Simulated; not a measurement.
# SiO2 (P3_221): G0W0 under other settings

Aim: change settings of a G0W0 run on SiO2 (P3_221) and see what moves.

Main program and level: unnamed code; G0W0 on PBE, plane waves, PAW; PAW set soft_1.

## (1) Set-up

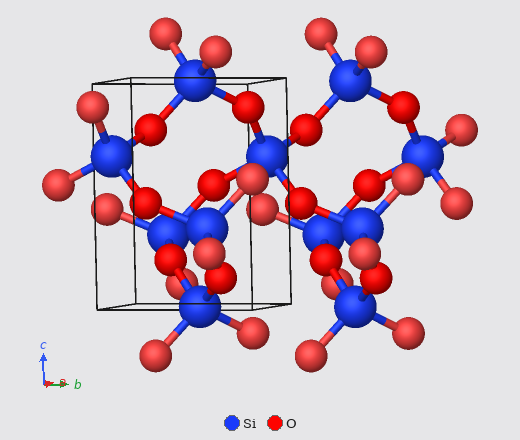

The cell as given, slightly off an axis (silicon blue, oxygen red). 1×2×1 cells are drawn. Some periodic images of atoms are drawn too.

The cell and positions come from the Crystallography Open Database and are kept as given unless a step says otherwise.

## (2) The base run: 6×6×4 mesh, 102 empty bands, screening to 54 eV, PAW set soft_1 files

Now the one-shot GW correction: screening in the RPA, then the self-energy of the levels asked for. This step takes PAW set soft_1 files.

Contents of input.yaml:

```yaml
crystal:
  lattice:
    - [4.91636, 0.0, 0.0]
    - [-2.45818, 4.2576926541, 0.0]
    - [0.0, 0.0, 5.4084]
  atoms:
    - { symbol: Si, position: [0.46973, 0.0, 0.6666666667] }
    - { symbol: Si, position: [0.0, 0.46973, 0.3333333333] }
    - { symbol: Si, position: [0.53027, 0.53027, 0.0] }
    - { symbol: O, position: [0.41354, 0.26758, 0.78558] }
    - { symbol: O, position: [0.73242, 0.14596, 0.4522466667] }
    - { symbol: O, position: [0.85404, 0.58646, 0.1189133333] }
    - { symbol: O, position: [0.26758, 0.41354, 0.21442] }
    - { symbol: O, position: [0.14596, 0.73242, 0.5477533333] }
    - { symbol: O, position: [0.58646, 0.85404, 0.8810866667] }
kpoints:
  mp_grid: { grid: [6, 6, 4] }
hamiltonian:
  xc: pbe
  pseudopotentials: { kind: paw, paw: { folder: soft_1 } }
scf:
  occupations: { method: fixed }
gw:
  n_empty_bands: 102
  ecut_chi: 54
  qp_bands: [v3, c3]
  qp_kpoints: band_edges
  screening: { model: contour_deformation }
```

On the command line:

```
> dft run input.yaml --threads 3 --pin off --max-ram 92160MiB --backend cuda --events-out ev --progress --plain --runs-dir out --devices 1 --max-vram 13GiB
```

Numbers of over 12 decimals in the logs are rounded to 6 here.

The log of the run:

```text
GPUs: using 1 of 1 available (devices: 1).
Engine: dft, x86_64-unknown-linux-gnu
Pseudopotentials: kind: paw
Pseudopotential: Si, paw, valence charge 4, recommended cutoff 420 eV (normal), soft_1/Si.paw
Pseudopotential: O, paw, valence charge 6, recommended cutoff 420 eV (normal), soft_1/O.paw
Functional definition: PBE
  parameter kappa = 0.804
  parameter beta = 0.066725
  exchange = pbe_x(kappa = kappa, mu = beta*pi^2/3)
  correlation = pbe_c(beta = beta)
device memory: the entry about to start is reckoned to put 1.3 GiB on a device that reports 65.3 GiB free (of which the cap on the GPU budget leaves the run 13.0 GiB)
GPU FFT provider: cuFFT
GPU libraries: cuBLAS 13.8.2, cuFFT 12.4.0, cuSOLVER 12.3.4
Crystal: 9 atoms, lattice volume = 113.211 Å³
Basis set: ecut = 420 eV, 2209 PW (Γ)
Bands: 33, of which v1, the nominal top of the filled ones, is band 24 counted from 1 (23 counted from 0)
Symmetry: 6 space group operations
Space group: P3221 (ITA 154), of the structure as read, at distance tolerance 4.8e-5 Å
k-points: 24 of 144 (time reversal used)
Non-local potential: Si, projectors of the file, l = 0: 2, l = 1: 2, l = 2: 1
Non-local potential: O, projectors of the file, l = 0: 2, l = 1: 2, l = 2: 1
PAW form: soft (Blöchl's): semilocal exchange-correlation on the pseudo side does not see the compensation charge
PAW one-centre angular grid: Si, 110 points (default); XC on 64 Gauss nodes
PAW one-centre angular grid: O, 110 points (default); XC on 64 Gauss nodes
Initial density: superposition of atomic densities (chi_scale 0.1, normalization cell, long waves kept (reshape's long-wave potential 0.01 eV rms))
Initial wavefunctions: pseudopotential atomic-orbital guess
GPU buffer pool allocated for 51840 grid points (all kernels)
GPU transforms: local potential and band sums: pruned to the plane-wave sphere, on 36×36×40
Functional: x = pbe(κ = 0.804, μ = 0.219515), c = pbe(β = 0.066725)
SCF iter   1: F=—  HF=-5327.301246 eV  |F-HF|=—  |Δ(HF+E_count)|=         —  Δρ=1.35e-1  dr2=1.82e1  ethr=3.10e-3  ⟨swp⟩=4.8  Hψ=3624  notcnv=0  defer=143
preconditioner: auto → Resta (q_TF=auto, 2.365 Å⁻¹)  ε∞=2.8  [insulator: Δε(μ)=7.394 eV  Ē_g=18.254 eV  n_scr=22 (ndim 8)  ℏωp=24.2 eV  f_vac=0.003  ε∞_Penn≈2.8]
SCF iter   2: F=—  HF=-5322.205491 eV  |F-HF|=—  |Δ(HF+E_count)|=    5.10e0  Δρ=4.35e-2  dr2=9.27e-1  ethr=3.10e-3  ⟨swp⟩=3.7  Hψ=2149  notcnv=0  defer=135
SCF iter   3: F=—  HF=-5322.143648 eV  |F-HF|=—  |Δ(HF+E_count)|=   6.18e-2  Δρ=2.16e-2  dr2=2.92e-1  ethr=1.93e-3  ⟨swp⟩=2.0  Hψ=820  notcnv=0  defer=162
SCF iter   4: F=—  HF=-5322.162607 eV  |F-HF|=—  |Δ(HF+E_count)|=   1.90e-2  Δρ=1.67e-3  dr2=2.39e-3  ethr=6.07e-4  ⟨swp⟩=3.0  Hψ=1398  notcnv=0  defer=160
[...]
E_band       = -206.884222
  E_kinetic    = 1169.978851
  E_local      = -2935.002211  (includes V_loc(G=0)·N_el)
  E_nonlocal   = 381.266300
  E_hartree    = 1074.942051
  E_xc         = -603.969359
  E_vxc        = -698.103937  (∫ρ·V_xc dr)
  E_paw        = -2519.090109  (= ΣΔE_a)
  E_vpaw       = -274.911463  (= ΣTr[D̂ρ^β])
  E_aug_tail   = 0.005008  (compensation charges beyond the density's cutoff)
  E_ewald      = -1890.297640
  E_smearing   = -0.000000  (= −TS)
  E_closure    = -0.000000  (closes the sum)
  Σ components = -5322.167110   (vs F -5322.167110, Δ=0.00e0)
--- Band table (eV; the first three rows and the last of 24) ---
  k-point 0: bands = [... 20 lower, 1.5021, 1.8187, 2.1901, 2.1901, 8.4978, 11.8262, 11.8262, 12.2813, ... 5 higher]
  k-point 1: bands = [... 20 lower, 1.4313, 1.9706, 2.2799, 2.4090, 9.0967, 11.6629, 11.7571, 11.7824, ... 5 higher]
  k-point 2: bands = [... 20 lower, 1.3000, 2.2895, 2.2895, 2.4143, 10.4511, 10.4511, 11.5718, 12.2627, ... 5 higher]
  k-point 23: bands = [... 20 lower, 1.5720, 1.7429, 1.9221, 1.9221, 11.5196, 12.3043, 12.3043, 12.6082, ... 5 higher]
--- G₀W₀: contour deformation, 5 samples at zero and on the imaginary axis and 2 off it, 144 q-points, 102 empty bands' worth ---
  eigenvalues of the whole cell's RPA ε∞ on this k-mesh (on a slab, of 1 + 4πα/V) = 2.3580, 2.3580, 2.3902; static W/v taken at q = 0 is 0.421715
  gw.qp_kpoints: band_edges: 23 of 24 stored k-points solved, in 1 pass; an edge of the gap read off the rows below is read off those points alone
    valence top: of the k-points left out ik 23 came nearest to being solved in a further pass, in band 24 (counted from 1, as in the quasiparticle table): it holds the edge there only if its correction is more favourable than any solved in that band by at least 0.583 eV; those differ by 0.073 eV
    conduction bottom: of the k-points left out ik 23 came nearest to being solved in a further pass, in band 25 (counted from 1, as in the quasiparticle table): it holds the edge there only if its correction is more favourable than any solved in that band by at least 3.022 eV; those differ by 0.902 eV
    ik  band        ε_KS         Σx   Σc(E_QP)       V_xc       Z   E_QP_lin       E_QP  E_QP is
     0    22      1.8187   -26.3950     4.5391   -20.3059  0.8158     0.2481     0.2686  root
     0    23      2.1901   -26.2848     4.4687   -20.3197  0.8176     0.6752     0.6937  root
     0    24      2.1901   -26.2848     4.4687   -20.3197  0.8176     0.6752     0.6937  root
     0    25      8.4978    -7.8425    -3.3224   -12.4215  0.8727     9.7624     9.7544  root
     0    26     11.8262    -6.6342    -3.5853   -11.9634  0.8634    13.5888    13.5701  root
     0    27     11.8262    -6.6342    -3.5853   -11.9634  0.8634    13.5888    13.5701  root
     1    22      1.9706   -26.5007     4.5311   -20.4459  0.8164     0.4274     0.4469  root
     1    23      2.2799   -26.5713     4.5108   -20.5773  0.8172     0.7785     0.7967  root
[...]
22    24      2.3069   -26.5837     4.4934   -20.6233  0.8178     0.8224     0.8400  root
    22    25     11.4367    -9.8987    -3.7805   -15.7698  0.8550    13.5560    13.5273  root
    22    26     11.7413    -7.2968    -3.4481   -12.3425  0.8626    13.3549    13.3389  root
    22    27     12.1141    -8.5217    -3.5092   -13.8755  0.8570    13.9810    13.9587  root
[key lines of the parts left out:]
SCF converged after 8 iterations
Free energy (F): -5322.167110 eV
Fermi energy:    2.505009 eV
```

It took 25 s on 1 × NVIDIA H100 80GB HBM3 (shared by 6 runs) with 3 threads of AMD EPYC 7R13 (Zen 3), shared host; peak memory 1.2 GiB; 36 s of CPU time.

Numbers from this step:

| Quantity | Value |
| --- | --- |
| bands summed | 126 |
| RPA ε∞ on this mesh (eigenvalues) | 2.358, 2.358, 2.390 |
| plane waves in the screening matrix | 97 |
| q-points in the mesh | 144 |
| G0W0 gap on the mesh | 8.673 eV |
| k of the valence top | 0.3333, 0.3333, 0 |
| k of the conduction bottom | 0, 0, 0 |
| starting gap on the mesh | 5.993 eV |
| Z at the valence top | 0.8185 |
| Z at the conduction bottom | 0.8727 |
| least direct G0W0 gap on the computed points | 9.061 eV |

The gap on the mesh goes from 5.99 eV to 8.67 eV, a correction of +2.68 eV. Between the two edge states, bare exchange in place of the xc potential would open the gap by 10.50 eV, and correlation takes back 7.82 eV.

## (3) Variant: static remainder

This step: G0W0 on PBE, plane waves, norm-conserving pseudopotentials.

input.yaml: that of step 2 with these lines changed.

```diff
@@ -16,6 +16,6 @@
 kpoints:
-  mp_grid: { grid: [6, 6, 4] }
+  mp_grid: { grid: [6, 6, 2] }
 hamiltonian:
   xc: pbe
-  pseudopotentials: { kind: paw, paw: { folder: soft_1 } }
+  pseudopotentials: { kind: nc }
 scf:
@@ -23,4 +23,4 @@
 gw:
-  n_empty_bands: 102
-  ecut_chi: 54
+  n_empty_bands: 119
+  ecut_chi: 100
   qp_bands: [v3, c3]
@@ -28 +28,2 @@
   screening: { model: contour_deformation }
+  static_remainder: true
```

The log of the run:

```text
Warning: gw takes pair_densities: pseudo, which can misplace gaps by tens of per cent, since gw.static_remainder lacks the terms of the atoms
GPUs: using 1 of 1 available (devices: 1).
[...]
GPU FFT provider: cuFFT
GPU libraries: cuBLAS 13.8.2, cuFFT 12.4.0, cuSOLVER 12.3.4
Crystal: 9 atoms, lattice volume = 113.211 Å³
Basis set: ecut = 1240 eV, 11197 PW (Γ)
Bands: 33, of which v1, the nominal top of the filled ones, is band 24 counted from 1 (23 counted from 0)
[... 1 set-up line as in the run before ...]
[...]
k-points: 14 of 72 (time reversal used)
[...]
GPU buffer pool allocated for 230400 grid points (all kernels)
[...]
SCF iter   1: F=—  HF=-3146.298260 eV  |F-HF|=—  |Δ(HF+E_count)|=         —  Δρ=1.39e-1  dr2=1.86e1  ethr=3.10e-3  ⟨swp⟩=4.9  Hψ=2240  notcnv=0  defer=78
[...]
SCF iter   8: F=-3140.817751 eV  HF=-3140.817751 eV  |F-HF|=1.28e-8  |Δ(HF+E_count)|=   9.10e-7  Δρ=4.65e-6  dr2=1.92e-8  ethr=2.08e-10  ⟨swp⟩=16.0  Hψ=2822  notcnv=0
SCF 1 converged in 8 iterations: F = -3140.817751 eV  dr2 = 1.92e-8
[...]
NSCF: frozen V_eff on 14 k-points
[...]
G₀W₀ screening: q 1/14
[... further progress lines ...]
SCF converged after 8 iterations
Free energy (F): -3140.817751 eV
[...]
Internal energy: -3140.817751 eV  (E = F + TS)
E sigma→0 (E₀):  -3140.817751 eV
Fermi energy:    2.518884 eV
[...]
--- Band table (eV; the first three rows and the last of 14) ---
  k-point 0: bands = [... 20 lower, 1.5194, 1.8351, 2.2021, 2.2021, 8.5186, 11.8272, 11.8272, 12.2859, ... 5 higher]
  k-point 1: bands = [... 20 lower, 1.3128, 2.3061, 2.3061, 2.4291, 10.4665, 10.4665, 11.5734, 12.2582, ... 5 higher]
  k-point 2: bands = [... 20 lower, 1.5194, 1.7370, 2.2571, 2.2922, 8.9414, 11.8032, 11.8657, 12.3241, ... 5 higher]
  k-point 13: bands = [... 20 lower, 1.5860, 1.7554, 1.9336, 1.9336, 11.5170, 12.3109, 12.3109, 12.6175, ... 5 higher]
[...]
static-remainder magnitude (band-truncation diagnostic): 0.9536 eV
  bands read: the sum over 143 bands ends inside a degenerate multiplet in 1 slot, whose members it reads at an even weight; the widest, k=0: bands 143 to 144 (counted from 1) at 1/2 each
[...]
0    22      1.8351   -25.5603     4.1605   -19.5253  0.8090    -0.0696    -0.0393  root
     0    23      2.2021   -25.5707     4.0786   -19.6662  0.8106     0.3486     0.3764  root
     0    24      2.2021   -25.5707     4.0786   -19.6662  0.8106     0.3486     0.3764  root
     0    25      8.5186    -6.5856    -3.4999   -10.9893  0.8676     9.4264     9.4225  root
     0    26     11.8272    -5.3177    -3.9386   -10.4922  0.8592    13.0723    13.0631  root
     0    27     11.8272    -5.3177    -3.9386   -10.4922  0.8592    13.0723    13.0631  root
     1    22      2.3061   -25.9774     4.1262   -20.0461  0.8101     0.4742     0.5011  root
     1    23      2.3061   -25.9774     4.1262   -20.0461  0.8101     0.4742     0.5011  root
[...]
12    24      2.5189   -26.1015     4.0825   -20.2516  0.8109     0.7263     0.7515  root
    12    25     11.4379    -7.2529    -3.8758   -12.4558  0.8535    12.7756    12.7649  root
    12    26     11.4379    -7.2529    -3.8758   -12.4558  0.8535    12.7756    12.7649  root
    12    27     11.9413    -7.3043    -3.8238   -12.4854  0.8513    13.3100    13.2985  root
```

Elapsed: 22 s, on 1 × NVIDIA H100 80GB HBM3 (shared by 6 runs) with 3 threads; peak memory 1.6 GiB.

Against the base:

```
              setting            base          variant
                files  PAW set soft_1  norm-conserving
                 mesh           6×6×4            6×6×2
          empty bands             102              119
screening cutoff (eV)              54              100
     static remainder               -             true
```

```
                                    quantity  variant   base
                    starting gap on the mesh    6.000  5.993
                        G0W0 gap on the mesh    8.671  8.673
least direct G0W0 gap on the computed points    9.046  9.061
                        Z at the valence top    0.811  0.818
                  Z at the conduction bottom    0.868  0.873
```

## (4) What came out

| Quantity | Value |
| --- | --- |
| base | 8.67 eV, 25 s |
| static remainder | 8.67 eV, 22 s |

What this shows: Static remainder: the gap moves by −0.002 eV (the plane-wave cutoff goes from 420 to 1240 eV); such settings are too crude to quote. The variant differs from the base in files, mesh, empty bands, screening cutoff and static remainder together, so the change can't be laid to one of them. This option needs pseudo pair densities, which the log warns can misplace gaps. All runs here use a coarse mesh and modest cutoffs; they test settings and are not final values.

[Paths, hosts, dates, memory and timing lines, banners, echoed tables and standing remarks are left out of the program output.]

[Logs are printed without paths, hosts, clocks, repeated set-up lines and the standing remarks that a program may print on its own settings, such as how far it seeks lower states.]

[Runs of the session that timed out or met a known fault of the program may be left out.]

[Cells called generated may have been cut or substituted from an entry of the Crystallography Open Database or the Materials Project.]

[Hosts, paths, dates, database ids (printed as entryN), source tags and the programs' standing remarks are cut or masked in the printed files.]
